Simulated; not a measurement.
# Relaxation around Hf on the Si site in Si₃N₄

Hf on the Si site in Si₃N₄, a crystal with space group P6₃/m: charge state −1, in a supercell of 126 atoms whose total spin moment was set to 1 μB. The atoms were relaxed with PBEsol.

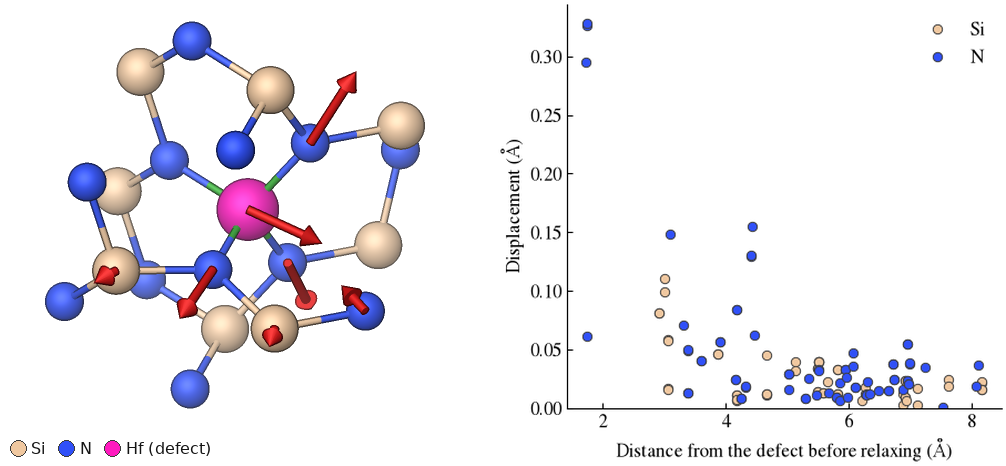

Left: the surroundings of the defect before relaxing, with arrows 5 times as long as the displacements. Right: how far each other atom moves.

The nearest neighbours of the Hf atom are four N. Their distance from it grows from 1.74 to 2.01 Å on average. They don't all do so alike: afterwards they lie between 1.98 and 2.09 Å away. Hf itself leaves the site's centre by 0.30 Å. The largest displacement of another atom is 0.33 Å; beyond 4.4 Å, half the shortest distance between a defect and its periodic image, no atom moves by more than 0.16 Å.

Run time: 11 min on 4 threads of Arm Neoverse V1, shared host (relaxation of atoms, PBEsol, spin-polarised, HfSi53N72, 126 atoms, charge -1, k-mesh 1×1×1, cutoff 420 eV).
